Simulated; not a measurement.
Run report: AlH3Cl2O, nudged elastic band

The run: nudged elastic band of AlH3Cl2O. Method and program: RKS PBE-D4/def2-SVP.

Figures and captions count atoms from 1; the log counts them from 0 in places.

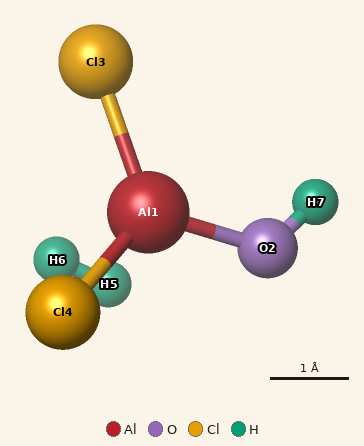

Figure 1. The starting structure (ball-and-stick view, seen at an oblique angle; atoms are numbered from 1 in the order of the input). Sticks mark near contacts.

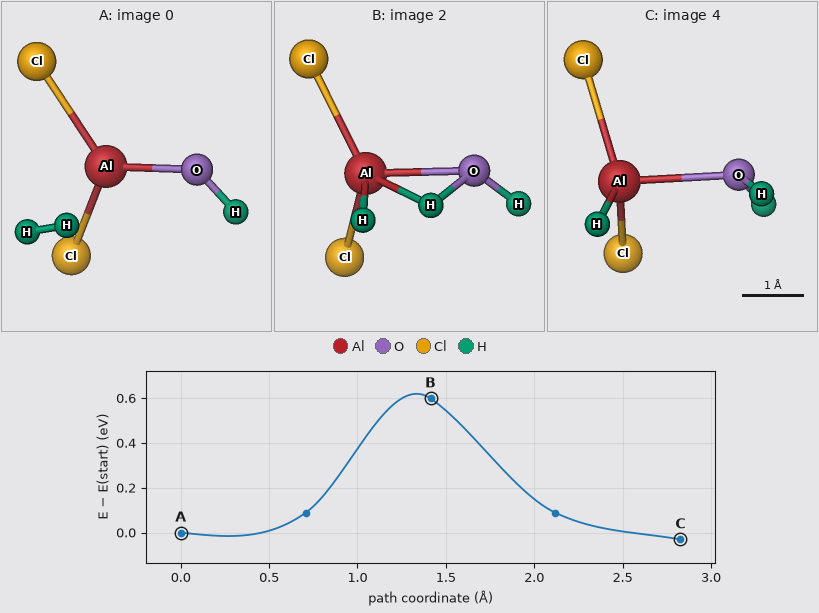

Figure 2. Images of the last band (counted from 0; ball-and-stick, seen at a tilt) above the energy along the path; the line is a cubic interpolation that uses the forces. The highest image is number 2, 0.599 eV above the start and 0.629 eV above the end; the end lies 0.030 eV below the start. The path is 2.83 Å long. The band converged in 11 iterations. The end points carry forces over 0.1 eV/Å, so they aren't fully relaxed minima and the barriers are approximate.

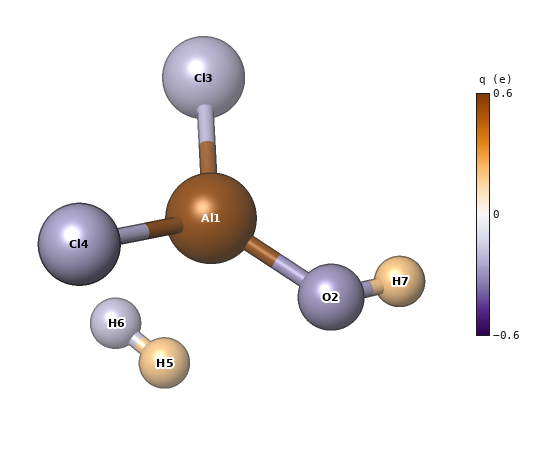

Figure 3. Mulliken charges, as the colour of each atom (ball-and-stick view, seen at an oblique angle; atoms are numbered from 1 in the order of the input). By element: Al +0.57, O −0.30, Cl −0.25 to −0.24 and H −0.22 to +0.23 e.

These pictures come from the run below.

## The input
```yaml
crystal:
  periodic: [false, false, false]
  atoms:
    - {symbol: Al, position_ang: [-0.383746, -0.140854, -0.500115]}
    - {symbol: O, position_ang: [0.754456, 1.042935, -0.866030]}
    - {symbol: Cl, position_ang: [0.076842, -2.171208, -0.646936]}
    - {symbol: Cl, position_ang: [-2.361059, 0.436455, -0.232331]}
    - {symbol: H, position_ang: [0.335954, 0.305124, 1.612396]}
    - {symbol: H, position_ang: [-0.068209, -0.311046, 1.778052]}
    - {symbol: H, position_ang: [1.645762, 0.838594, -1.144938]}
basis:
  gaussian: {orbitals: def2-SVP}
hamiltonian: {xc: pbe, dispersion: d4}
neb:
  images: 3
  climbing: false
  max_iterations: 25
  initial_path: idpp
  spring: 2.5
  final_atoms:
    - {symbol: Al, position_ang: [-0.652005, -0.446899, 0.245276]}
    - {symbol: O, position_ang: [0.746370, 0.859687, -0.237263]}
    - {symbol: Cl, position_ang: [0.159282, -1.994966, -0.976231]}
    - {symbol: Cl, position_ang: [-2.429171, 0.426925, -0.473533]}
    - {symbol: H, position_ang: [1.246238, 1.236894, 0.495765]}
    - {symbol: H, position_ang: [-0.436904, -0.533335, 1.803827]}
    - {symbol: H, position_ang: [1.366188, 0.451694, -0.857742]}
```

Command:
```bash
dft run in.yaml --threads 3 --pin off --events-out ev --progress --plain --max-ram 6092MiB
```

## What the program printed
```
Functional definition: PBE
  name "PBE"
  cite "Perdew, Burke & Ernzerhof, Phys. Rev. Lett. 77, 3865 (1996) doi:10.1103/PhysRevLett.77.3865"
  parent pbe
  parameter kappa = 0.804
  parameter beta = 0.06672455060314922
  exchange = pbe_x(kappa = kappa, mu = beta*pi^2/3)
  correlation = pbe_c(beta = beta)
900 factors; their error is unknown
mean field evaluation 1: about -33708.1734 eV, gradient 6.0e1 eV
mean field evaluation 2: about -33655.5134 eV, gradient 1.6e2 eV
mean field evaluation 4: about -33714.5764 eV, gradient 9.0e0 eV
mean field evaluation 8: about -33714.7313 eV, gradient 1.1e-1 eV
mean field -33714.73130627 eV, -1238.9935228398 hartree, gradient 7.0e-5 eV, S^2 0.000000; 0 other end points of the search recorded, 0 dependent functions left out
the calculation of the forces begins
reference -33714.73134050 eV, -1238.9935240978 hartree; 29, 29 occupied and 54, 54 virtual orbitals, 900 factors
900 factors; their error is unknown
mean field evaluation 16: about -33710.7091 eV, gradient 4.8e1 eV
mean field -33714.76581114 eV, -1238.9947908703 hartree, gradient 5.9e-5 eV, S^2 0.000000; 0 other end points of the search recorded, 0 dependent functions left out
[... from here on the field's lines of each further geometry are left out, up to the last ...]
WARN: NEB end point (image 0): max|allowed force component| = 6.893e-1 eV/Å (the criterion of neb.relax_end_points is 1.000e-2). That is over neb.f_tol: it is no minimum, so the barrier can be far off. Relax it first
WARN: NEB end point (image 4): max|allowed force component| = 6.858e-1 eV/Å (the criterion of neb.relax_end_points is 1.000e-2). That is over neb.f_tol: it is no minimum, so the barrier can be far off. Relax it first
NEB iter   1: max|band force component| = 3.663e0 eV/Å  barrier→ = 2.8962 eV  barrier← = 2.9265 eV  Δτ_max = 0.2000 Å  (130 SCF iters)
NEB iter   2: max|band force component| = 2.432e0 eV/Å  barrier→ = 2.0583 eV  barrier← = 2.0886 eV  Δτ_max = 0.2000 Å  (94 SCF iters)
NEB iter   3: max|band force component| = 8.256e0 eV/Å  barrier→ = 1.1268 eV  barrier← = 1.1570 eV  Δτ_max = 0.1045 Å  (87 SCF iters)
NEB iter   4: max|band force component| = 2.735e0 eV/Å  barrier→ = 0.8237 eV  barrier← = 0.8539 eV  Δτ_max = 0.2000 Å  (80 SCF iters)
NEB iter   5: max|band force component| = 2.224e0 eV/Å  barrier→ = 0.7962 eV  barrier← = 0.8264 eV  Δτ_max = 0.1377 Å  (85 SCF iters)
NEB iter   6: max|band force component| = 4.789e-1 eV/Å  barrier→ = 0.6358 eV  barrier← = 0.6660 eV  Δτ_max = 0.0337 Å  (81 SCF iters)
NEB iter   7: max|band force component| = 1.616e-1 eV/Å  barrier→ = 0.6153 eV  barrier← = 0.6455 eV  Δτ_max = 0.0215 Å  (83 SCF iters)
NEB iter   8: max|band force component| = 9.143e-2 eV/Å  barrier→ = 0.6104 eV  barrier← = 0.6406 eV  Δτ_max = 0.0217 Å  (83 SCF iters)
NEB iter   9: max|band force component| = 6.014e-2 eV/Å  barrier→ = 0.6073 eV  barrier← = 0.6375 eV  Δτ_max = 0.0962 Å  (83 SCF iters)
NEB iter  10: max|band force component| = 1.584e-1 eV/Å  barrier→ = 0.6011 eV  barrier← = 0.6313 eV  Δτ_max = 0.0390 Å  (81 SCF iters)
the calculation of the forces begins
reference -33714.04468166 eV, -1238.9682898506 hartree; 29, 29 occupied and 54, 54 virtual orbitals, 900 factors
these checks for a lower state are left out or cut short: stability, starts, cluster_reference, orbital_swaps, neighbouring_geometries, increment
900 factors; their error is unknown
mean field evaluation 448: about -33714.1299 eV, gradient 2.7e-2 eV
mean field -33714.07755098 eV, -1238.9694977760 hartree, gradient 1.4e-6 eV, S^2 0.000000; 0 other end points of the search recorded, 0 dependent functions left out
the calculation of the forces begins
reference -33714.07758595 eV, -1238.9694990609 hartree; 29, 29 occupied and 54, 54 virtual orbitals, 900 factors
NEB iter  11: max|band force component| = 3.484e-2 eV/Å  barrier→ = 0.5987 eV  barrier← = 0.6289 eV  Δτ_max = 0.0000 Å  (458 SCF iters)
Total energy: -33714.29748039 eV, -1238.9775800327 hartree
Atom 0 at    -0.564400    -0.371578    -0.116292 Å, force    -0.066968    -0.105397     0.262615 eV/Å
Atom 1 at     0.754498     0.974188    -0.282006 Å, force    -0.023263    -0.068286     0.145613 eV/Å
Atom 2 at     0.019782    -2.266005    -0.846794 Å, force     0.027552     0.040224    -0.092359 eV/Å
Atom 3 at    -2.523883     0.341645    -0.391882 Å, force    -0.034199     0.014630    -0.091901 eV/Å
Atom 4 at     0.661564     0.584806     0.827123 Å, force     0.294606     0.275646    -0.261525 eV/Å
Atom 5 at     0.013724    -0.107455     1.491256 Å, force    -0.139788    -0.104169     0.000730 eV/Å
Atom 6 at     1.638714     0.844398    -0.681307 Å, force    -0.057941    -0.052648     0.036827 eV/Å
Dipole moment:     0.672563     0.270678     0.007064 e Å
```

## The last band as extended XYZ (Å, eV, eV/Å)
```
7
Properties=species:S:1:pos:R:3:forces:R:3 image=0 energy=-33714.89616
Al   -0.3837   -0.1409   -0.5001   -0.2574  -0.3073   0.1274
O     0.7545    1.0429   -0.8660   -0.1604   0.6739   0.0710
Cl    0.0768   -2.1712   -0.6469    0.0670  -0.3989  -0.0217
Cl   -2.3611    0.4365   -0.2323   -0.3659   0.1207   0.0346
H     0.3360    0.3051    1.6124    0.3778   0.5475  -0.1482
H    -0.0682   -0.3110    1.7781   -0.3503  -0.5358   0.1525
H     1.6458    0.8386   -1.1449    0.6893  -0.1002  -0.2156
7
Properties=species:S:1:pos:R:3:forces:R:3 image=1 energy=-33714.80731
Al   -0.4582   -0.2415   -0.3835    0.1026   0.1188  -0.2599
O     0.7165    1.0068   -0.6249   -0.0417   0.0322  -0.2559
Cl    0.0095   -2.2689   -0.7231    0.0085   0.0145   0.0594
Cl   -2.4743    0.3359   -0.2788    0.0530  -0.0015   0.0621
H     0.5037    0.4193    1.2116   -0.1496  -0.1616   0.3618
H     0.0640   -0.0721    1.6594    0.0117   0.0040   0.1445
H     1.6388    0.8204   -0.8607    0.0155  -0.0064  -0.1120
7
Properties=species:S:1:pos:R:3:forces:R:3 image=2 energy=-33714.29744
Al   -0.5644   -0.3716   -0.1163   -0.0670  -0.1054   0.2626
O     0.7545    0.9742   -0.2820   -0.0233  -0.0683   0.1456
Cl    0.0198   -2.2660   -0.8468    0.0276   0.0402  -0.0924
Cl   -2.5239    0.3416   -0.3919   -0.0342   0.0146  -0.0919
H     0.6616    0.5848    0.8271    0.2946   0.2756  -0.2615
H     0.0137   -0.1075    1.4913   -0.1398  -0.1042   0.0007
H     1.6387    0.8444   -0.6813   -0.0579  -0.0526   0.0368
7
Properties=species:S:1:pos:R:3:forces:R:3 image=3 energy=-33714.80759
Al   -0.6503   -0.4589    0.0819   -0.0460  -0.0557   0.1173
O     0.7523    0.9443   -0.2121   -0.0132  -0.0150   0.0117
Cl    0.1048   -2.1508   -0.9752    0.0357   0.0596  -0.0513
Cl   -2.5016    0.3581   -0.5517    0.0075   0.0067  -0.0587
H     0.9943    0.9049    0.7444    0.2031   0.1853  -0.0582
H    -0.2617   -0.3353    1.6362   -0.1356  -0.1150   0.0826
H     1.5623    0.7377   -0.7233   -0.0516  -0.0659  -0.0434
7
Properties=species:S:1:pos:R:3:forces:R:3 image=4 energy=-33714.92638
Al   -0.6639   -0.4630    0.1728   -0.0867  -0.0900   0.1511
O     0.7528    0.8756   -0.1379   -0.6858   0.2065  -0.1752
Cl    0.2556   -1.9442   -1.0550    0.1774  -0.2008  -0.1948
Cl   -2.3904    0.4315   -0.6383   -0.3009   0.1586  -0.1416
H     1.1909    1.2206    0.6486    0.3654   0.2330   0.5409
H    -0.5678   -0.6231    1.7374    0.0301  -0.0094   0.2181
H     1.4228    0.5027   -0.7275    0.5006  -0.2978  -0.3986
```

## Results in brief

```tsv
quantity	value
outcome	converged
highest image above the start	0.599 eV
highest image above the end	0.629 eV
dipole moment (one image of the band)	3.48 D
hardware	3 CPU threads, shared host
wall time	39 s (CPU time 99 s)
peak memory	0.48 GiB
```

Hardware: 3 threads of Intel Xeon at 2.3 GHz. The machine was shared, and the program was a development build.
